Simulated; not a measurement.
# Ga4N4Cl: geometry relaxation (part 1 of 3)

Ga4N4Cl (slab, 9 atoms in the cell), computed with DFT PBE, scalar-relativistic, plane waves, PAW, PAW set soft_1, spin-polarised.

The structure derives from an entry of the Crystallography Open Database. The input holds or restrains some coordinates. Figures and captions count atoms from 1; the log counts them from 0 in places.

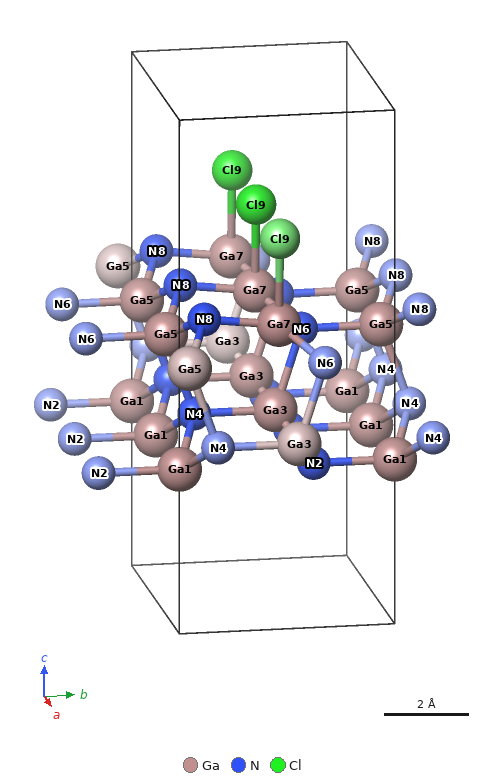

*The structure as given in the input (ball-and-stick view of the 2 × 1 repeat of the cell, with the vacuum cut short, seen slightly off an axis; neighbours outside the cell are drawn fainter; atoms are numbered from 1 in the order of the input).*

## The input
```yaml
crystal:
  lattice:
    - [3.2186527257, 0.0, 0.0]
    - [0.0, 5.2434880734, 0.0]
    - [0.0, 0.0, 19.19107783]
  atoms:
    - { symbol: Ga, position: [0.0, 0.0008659249, 0.2084301901] }
    - { symbol: "N", position: [0.0, 0.6241340751, 0.2084301901] }
    - { symbol: Ga, position: [0.5, 0.5008659249, 0.2568456578] }
    - { symbol: "N", position: [0.5, 0.1241340751, 0.2568456578] }
    - { symbol: Ga, position: [0.5, 0.9918618155, 0.3610150163] }
    - { symbol: "N", position: [0.5, 0.6214454683, 0.3602829984] }
    - { symbol: Ga, position: [0.0, 0.4623164214, 0.3897090821] }
    - { symbol: "N", position: [0.0, 0.115521964, 0.4007632035] }
    - { symbol: Cl, position: [0.1666666667, 0.4488552974, 0.5082048597], spin: 1.0 }
basis:
  ecutwfc: 420
kpoints:
  mp_grid: { grid: [8, 5, 1] }
hamiltonian:
  xc: pbe
  pseudopotentials: { kind: paw, paw: { folder: soft_1 } }
scf:
  occupations: { method: gaussian, width: 0.05 }
output:
  forces: true
  eigenvalues: true
  populations: true
magnetization:
  spin_polarized: true
relax:
  adjacent_minimum: "off"
  f_tol: 0.025
  max_steps: 16
  constraints: [{ sites: [0, 1, 2, 3, 4, 5, 6, 7] }, { sites: [8], fix: xy }]
efield:
  axis: 3
  dipole_correction: true
  ramp_width: 0.04
```

Machine: 4 threads of Arm Neoverse V1, 24 GiB of memory available, shared host.

Launch command:
```bash
dft run input.yaml --threads 4 --pin off --max-ram 12288MiB --backend cpu --events-out ev --progress --plain --runs-dir out
```

## The program's output
```
Engine: dft, aarch64-unknown-linux-gnu
Pseudopotentials: kind: paw
Pseudopotential: Ga, paw, valence charge 13, recommended cutoff 420 eV (normal), [file]
Pseudopotential: N, paw, valence charge 5, recommended cutoff 420 eV (normal), [file]
Pseudopotential: Cl, paw, valence charge 7, recommended cutoff 420 eV (normal), [file]
Functional definition: PBE
  parameter kappa = 0.804
  parameter beta = 0.06672455060314922
  exchange = pbe_x(kappa = kappa, mu = beta*pi^2/3)
  correlation = pbe_c(beta = beta)
Crystal: 9 atoms, lattice volume = 323.887 Å³
Basis set: ecut = 420 eV, 6387 PW (Γ), exchange–correlation on 48×72×270 points (8 copies of the dense FFT grid, shifted against one another)
Bands: 49, of which v1, the nominal top of the filled ones, is band 40 counted from 1 (39 counted from 0)
Symmetry: 1 space group operations
k-points: 21 of 40 (time reversal used)
Non-local potential: Ga, projectors of the file, l = 0: 2, l = 1: 2, l = 2: 3, l = 3: 1
Non-local potential: N, projectors of the file, l = 0: 2, l = 1: 2, l = 2: 1
Non-local potential: Cl, projectors of the file, l = 0: 2, l = 1: 2, l = 2: 1
PAW form: soft (Blöchl's): semilocal exchange-correlation on the pseudo side does not see the compensation charge
PAW one-centre angular grid: Ga, 590 points (default); XC on 64 Gauss nodes
PAW one-centre angular grid: N, 110 points (default); XC on 64 Gauss nodes
PAW one-centre angular grid: Cl, 110 points (default); XC on 64 Gauss nodes
Initial density: superposition of atomic densities (neutral atoms: chi_scale 0, normalization atom)
Starting moments: Σ|m| = 1 μB on 1 of 9 sites
Initial wavefunctions: pseudopotential atomic-orbital guess
Functional: x = pbe(κ = 0.804, μ = 0.2195149727645171), c = pbe(β = 0.06672455060314922)
SCF iter   1: F=—  HF=-17756.427307 eV  |F-HF|=—  |Δ(HF+E_count)|=         —  Δρ=4.68e-2 (↑4.68e-2 ↓4.62e-2)  dr2=3.79e1  dr2_m=4.73e-2  M=0.750 μB ∫|m|=0.784 μB  β_m=0.30  ethr=3.10e-3  p=0.000 e·Å  D=3.53e-6 V/Å  ΔV_dip=-0.00 eV  dr2_dipole=3.99e-2  V_vac-E_F(+/−)=8.51/8.51 eV  ⟨swp⟩=7.0  Hψ=9044  notcnv=0  defer=7
efield: sawtooth ramp at fractional position 0.8383 (placed from the atoms, in the widest stretch of the axis that holds none; the zero of the levels goes with the place), width 0.0400; the density the first Hamiltonian is built on has a dipole p = 0.000 e·Å; the dipole correction subtracts the counter field D = 3.53e-6 V/Å, which shifts the + side's vacuum level by -0.00 eV against the − side's; the planar-averaged density in the ramp window peaks in size at 5.0e-6 e/Å³
preconditioner: auto → LDOS  [metal: Δε(μ)=0.014 eV  Ē_g=14.891 eV  σ=0.050 eV  W_gap=0.16  n_scr=44 (ndim 8)  ℏωp=18.3 eV  f_vac=0.570  D(μ)=2.69/eV (n_scr^D=8)]
spin=Collinear: LDOS preconditioning applied to the charge; magnetization (m = ρ↑ − ρ↓) channel mixes plain (no charge-response kernel on spin).
SCF iter   2: F=—  HF=-17748.228004 eV  |F-HF|=—  |Δ(HF+E_count)|=    8.20e0  Δρ=2.03e-2 (↑2.03e-2 ↓1.94e-2)  dr2=6.50e0  dr2_m=3.15e-2  M=0.947 μB ∫|m|=0.969 μB  β_m=0.30  ethr=3.10e-3  p=-0.282 e·Å  D=-1.57e-1 V/Å  ΔV_dip=3.02 eV  dr2_dipole=5.81e-1  V_vac-E_F(+/−)=8.34/5.32 eV  ⟨swp⟩=3.9  Hψ=4880  notcnv=0  defer=152  κ⁻¹=1.0e0(r=1)
preconditioner: auto → Resta (q_TF=auto, 2.157 Å⁻¹)  ε∞=2.5  [insulator: Δε(μ)=0.060 eV  Ē_g=14.960 eV  σ=0.050 eV  W_gap=0.60  n_scr=44 (ndim 8)  ℏωp=18.3 eV  f_vac=0.576  D(μ)=3.06/eV (n_scr^D=12)  ε∞_Penn≈2.5  vacuum switching on, ρ_ref=1.6e-2 e/Å³]
spin=Collinear: Resta preconditioning applied to the charge; magnetization (m = ρ↑ − ρ↓) channel mixes plain (no charge-response kernel on spin).
SCF iter   3: F=—  HF=-17747.936358 eV  |F-HF|=—  |Δ(HF+E_count)|=   2.92e-1  Δρ=2.13e-2 (↑1.34e-2 ↓2.13e-2)  dr2=1.01e1  dr2_m=2.08e-1  M=0.129 μB ∫|m|=0.209 μB  β_m=0.30  ethr=3.10e-3  p=-0.093 e·Å  D=-5.18e-2 V/Å  ΔV_dip=0.99 eV  dr2_dipole=3.60e0  V_vac-E_F(+/−)=6.59/5.60 eV  ⟨swp⟩=3.6  Hψ=3996  notcnv=0  defer=137  κ⁻¹=6.8e-1(r=2)
SCF iter   4: F=—  HF=-17747.577511 eV  |F-HF|=—  |Δ(HF+E_count)|=   3.59e-1  Δρ=1.58e-2 (↑9.41e-3 ↓1.58e-2)  dr2=2.00e0  dr2_m=1.49e-1  M=0.960 μB ∫|m|=0.976 μB  β_m=0.30  ethr=3.10e-3  p=-0.268 e·Å  D=-1.50e-1 V/Å  ΔV_dip=2.88 eV  dr2_dipole=2.15e-1  V_vac-E_F(+/−)=7.63/4.75 eV  ⟨swp⟩=3.4  Hψ=3088  notcnv=0  defer=160  κ⁻¹=9.5e-2(r=3)
SCF iter   5: F=—  HF=-17747.455130 eV  |F-HF|=—  |Δ(HF+E_count)|=   1.22e-1  Δρ=1.00e-2 (↑7.90e-3 ↓1.00e-2)  dr2=5.85e-1  dr2_m=7.36e-2  M=1.000 μB ∫|m|=1.018 μB  β_m=1.00  ethr=2.53e-3  p=-0.235 e·Å  D=-1.31e-1 V/Å  ΔV_dip=2.52 eV  dr2_dipole=7.07e-2  V_vac-E_F(+/−)=7.68/5.15 eV  ⟨swp⟩=2.5  Hψ=2377  notcnv=0  defer=151  κ⁻¹=1.6e-3(r=4)
SCF iter   6: F=—  HF=-17747.467606 eV  |F-HF|=—  |Δ(HF+E_count)|=   1.25e-2  Δρ=3.47e-3 (↑2.42e-3 ↓3.47e-3)  dr2=1.09e-1  dr2_m=6.84e-3  M=0.979 μB ∫|m|=1.028 μB  β_m=0.30  ethr=7.40e-4  p=-0.198 e·Å  D=-1.11e-1 V/Å  ΔV_dip=2.12 eV  dr2_dipole=2.98e-2  V_vac-E_F(+/−)=7.35/5.23 eV  ⟨swp⟩=3.6  Hψ=3249  notcnv=0  defer=140  κ⁻¹=2.9e-4(r=5)
SCF iter   7: F=—  HF=-17747.475712 eV  |F-HF|=—  |Δ(HF+E_count)|=   8.11e-3  Δρ=1.51e-3 (↑1.51e-3 ↓1.20e-3)  dr2=3.16e-2  dr2_m=1.51e-3  M=0.998 μB ∫|m|=1.054 μB  β_m=1.00  ethr=1.39e-4  p=-0.213 e·Å  D=-1.19e-1 V/Å  ΔV_dip=2.28 eV  dr2_dipole=1.01e-3  V_vac-E_F(+/−)=7.41/5.13 eV  ⟨swp⟩=2.4  Hψ=2620  notcnv=0  defer=136  κ⁻¹=1.6e-4(r=6)
SCF iter   8: F=—  HF=-17747.477580 eV  |F-HF|=—  |Δ(HF+E_count)|=   1.87e-3  Δρ=1.32e-3 (↑7.08e-4 ↓1.32e-3)  dr2=1.20e-2  dr2_m=1.99e-3  M=1.000 μB ∫|m|=1.071 μB  β_m=0.30  ethr=3.99e-5  p=-0.217 e·Å  D=-1.21e-1 V/Å  ΔV_dip=2.33 eV  dr2_dipole=1.59e-3  V_vac-E_F(+/−)=7.35/5.03 eV  ⟨swp⟩=2.1  Hψ=2745  notcnv=0  defer=136  κ⁻¹=3.2e-5(r=7)
SCF iter   9: F=—  HF=-17747.479595 eV  |F-HF|=—  |Δ(HF+E_count)|=   2.02e-3  Δρ=9.23e-4 (↑5.37e-4 ↓9.23e-4)  dr2=3.26e-3  dr2_m=1.38e-3  M=1.000 μB ∫|m|=1.074 μB  β_m=0.30  ethr=1.52e-5  p=-0.215 e·Å  D=-1.20e-1 V/Å  ΔV_dip=2.30 eV  dr2_dipole=5.05e-4  V_vac-E_F(+/−)=7.34/5.04 eV  ⟨swp⟩=2.0  Hψ=2634  notcnv=0  defer=136  κ⁻¹=2.1e-6(r=8)
SCF iter  10: F=—  HF=-17747.480743 eV  |F-HF|=—  |Δ(HF+E_count)|=   1.15e-3  Δρ=5.32e-4 (↑4.33e-4 ↓5.32e-4)  dr2=4.51e-4  dr2_m=6.55e-4  M=1.000 μB ∫|m|=1.078 μB  β_m=0.30  ethr=4.13e-6  p=-0.216 e·Å  D=-1.20e-1 V/Å  ΔV_dip=2.31 eV  dr2_dipole=1.11e-4  V_vac-E_F(+/−)=7.35/5.04 eV  ⟨swp⟩=1.7  Hψ=2316  notcnv=0  defer=136  κ⁻¹=2.6e-6(r=8)
SCF iter  11: F=—  HF=-17747.481428 eV  |F-HF|=—  |Δ(HF+E_count)|=   6.85e-4  Δρ=3.53e-4 (↑3.53e-4 ↓3.36e-4)  dr2=5.17e-5  dr2_m=3.43e-4  M=1.000 μB ∫|m|=1.081 μB  β_m=0.30  ethr=5.71e-7  p=-0.217 e·Å  D=-1.21e-1 V/Å  ΔV_dip=2.33 eV  dr2_dipole=6.42e-6  V_vac-E_F(+/−)=7.36/5.03 eV  ⟨swp⟩=2.0  Hψ=3437  notcnv=0  defer=136  κ⁻¹=6.1e-7(r=8)
SCF iter  12: F=—  HF=-17747.481792 eV  |F-HF|=—  |Δ(HF+E_count)|=   3.64e-4  Δρ=3.67e-4 (↑2.62e-4 ↓3.67e-4)  dr2=1.34e-4  dr2_m=2.87e-4  M=1.000 μB ∫|m|=1.083 μB  β_m=1.20  ethr=1.98e-8  p=-0.217 e·Å  D=-1.21e-1 V/Å  ΔV_dip=2.33 eV  dr2_dipole=2.39e-9  V_vac-E_F(+/−)=7.36/5.03 eV  ⟨swp⟩=18.5  Hψ=11897  notcnv=0
Mixer restart at iter 12: flushing history
spin-set hold released at iteration 12 (site moments contracting): the magnetisation degrees of freedom join the quasi-Newton model from the next iteration; the mixer history was flushed
SCF iter  13: F=—  HF=-17747.482029 eV  |F-HF|=—  |Δ(HF+E_count)|=   2.37e-4  Δρ=2.07e-4 (↑6.04e-5 ↓2.07e-4)  dr2=4.12e-4  dr2_m=3.18e-5  M=1.000 μB ∫|m|=1.089 μB  β_m=1.20  ethr=6.55e-8  p=-0.217 e·Å  D=-1.21e-1 V/Å  ΔV_dip=2.33 eV  dr2_dipole=3.77e-5  V_vac-E_F(+/−)=7.35/5.02 eV  ⟨swp⟩=2.6  Hψ=3761  notcnv=0  κ⁻¹=1.0e0(r=1)
density mixer auto → broyden: no gap read (density of states about μ 0.73 of a free-electron gas's, 44 screened modes)
SCF iter  14: F=—  HF=-17747.482050 eV  |F-HF|=—  |Δ(HF+E_count)|=   2.11e-5  Δρ=1.14e-4 (↑6.28e-5 ↓1.14e-4)  dr2=1.40e-4  dr2_m=8.03e-6  M=1.000 μB ∫|m|=1.090 μB  β_m=1.20  ethr=6.55e-8  p=-0.218 e·Å  D=-1.22e-1 V/Å  ΔV_dip=2.34 eV  dr2_dipole=9.11e-8  V_vac-E_F(+/−)=7.36/5.02 eV  ⟨swp⟩=2.0  Hψ=2411  notcnv=0  κ⁻¹=2.5e-1(r=2)
SCF iter  15: F=—  HF=-17747.482166 eV  |F-HF|=—  |Δ(HF+E_count)|=   1.16e-4  Δρ=5.27e-5 (↑5.04e-5 ↓5.27e-5)  dr2=3.07e-5  dr2_m=1.36e-6  M=1.000 μB ∫|m|=1.091 μB  β_m=1.20  ethr=6.55e-8  p=-0.218 e·Å  D=-1.22e-1 V/Å  ΔV_dip=2.33 eV  dr2_dipole=3.04e-6  V_vac-E_F(+/−)=7.36/5.02 eV  ⟨swp⟩=2.0  Hψ=2814  notcnv=0  κ⁻¹=1.9e-1(r=3)
SCF iter  16: F=—  HF=-17747.482216 eV  |F-HF|=—  |Δ(HF+E_count)|=   4.95e-5  Δρ=3.24e-5 (↑2.81e-5 ↓3.24e-5)  dr2=1.21e-5  dr2_m=4.68e-7  M=1.000 μB ∫|m|=1.091 μB  β_m=1.20  ethr=1.98e-8  p=-0.218 e·Å  D=-1.22e-1 V/Å  ΔV_dip=2.33 eV  dr2_dipole=5.21e-8  V_vac-E_F(+/−)=7.36/5.02 eV  ⟨swp⟩=9.1  Hψ=8882  notcnv=0  κ⁻¹=9.2e-3(r=4)
SCF iter  17: F=-17747.482292 eV  HF=-17747.482287 eV  |F-HF|=5.67e-6  |Δ(HF+E_count)|=   7.08e-5  Δρ=1.18e-5 (↑9.94e-6 ↓1.18e-5)  dr2=2.32e-6  dr2_m=5.93e-8  M=1.000 μB ∫|m|=1.092 μB  ethr=1.53e-8  p=-0.218 e·Å  D=-1.22e-1 V/Å  ΔV_dip=2.33 eV  dr2_dipole=2.86e-7  V_vac-E_F(+/−)=7.36/5.02 eV  ⟨swp⟩=7.5  Hψ=8620  notcnv=0
SCF 1 converged in 17 iterations: F = -17747.482292 eV  dr2 = 2.32e-6
  greatest PAW one-centre occupation: 0.996 electrons in one spin orbital (limit 2), on the Ga atom at site 2 (counted from 0), in its partial waves of l = 2
relax step   1: F+E_penalty+E_count = -17747.48229228 eV  Δ(F+E_penalty+E_count) = +0.000e0 eV  max|allowed force component| = 2.369e-1 eV/Å  Δτ_max = 0.0000 Å  (17 SCF iters, dr2 threshold 1.56e-5 eV, accepted)
Initial density: handed on by an earlier stage of this run
Starting moments: Σ|m| = 1 μB on 1 of 9 sites; this step starts from the density that it was given
Initial wavefunctions: those handed on with the density
iter 1 solved again at ethr=1.30e-6 eV; its pass at ethr=3.10e-3 eV (dr2=1.02e-3 eV) is discarded
```

Time and hardware: the PBE relaxation behind this (9 atoms in its input) took 96 s on 4 threads of Arm Neoverse V1. The machine was shared, so the time is rough. The program was a development build.
